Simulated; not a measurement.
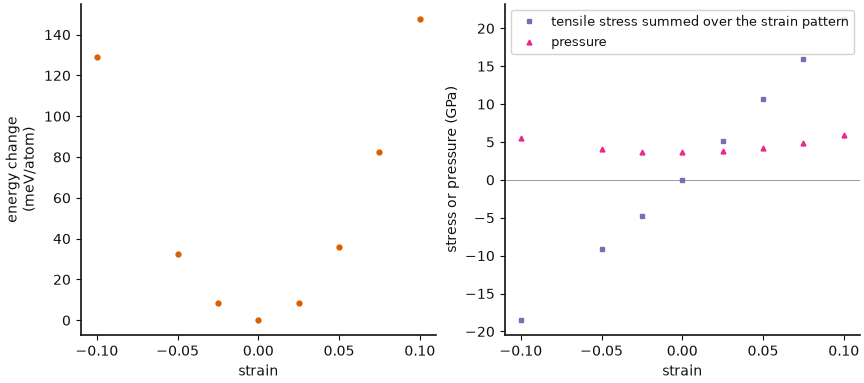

Plotted: energy change, tensile stress summed over the strain pattern and pressure against strain for As, space group R-3m (No. 166).

Starting cell:
```
CELL_PARAMETERS angstrom
1.87975 1.08527 3.48577
-1.87975 1.08527 3.48577
0.00000 -2.17055 3.48577
ATOMIC_POSITIONS crystal
As 0.22754 0.22754 0.22754
As 0.77246 0.77246 0.77246
```

Calculation: homogeneous strain of a crystal along one Voigt pattern with engineering shear, fractional coordinates fixed, by plane-wave density functional theory with PAW datasets, free energies less that of the undisturbed cell, pressure positive in compression; scalar-relativistic. Level: PBE, no spin polarisation.

| setting | value |
| --- | --- |
| wave cutoff | 420 eV |
| k mesh | 18×18×18 |
| occupations | Gaussian |
| smearing width | 0.15 eV |
| k shift | (0, 0, 0) (mesh steps) |
| start | as given |
| strain pattern | (1, -1, 0, 0, 0, 0) (xx yy zz yz xz xy with engineering shear) |

The points at strain −0.0750 and 0.0875 are left out of the plot. What values does the calculation give there?

```tsv
strain	energy change (meV/atom)	tensile stress summed over the strain pattern (GPa)	pressure (GPa)
-0.0750	72	-13.6	4.642
0.0875	113	18.7	5.372
```

Note: reference crystal is not relaxed.

Time and hardware: 10 of the runs behind this (PBE single point; inputs of 2 atoms) took 22 s to 1.8 min of wall time each (median 86 s), on one thread of virtual AMD Turin (Zen 5). Launch command: `dft run input.yaml --threads 1 --pin off --max-ram 2560MiB --backend cpu --events-out ev --progress --plain --runs-dir out`. The hosts were shared, so the times are rough. The program was a development build.
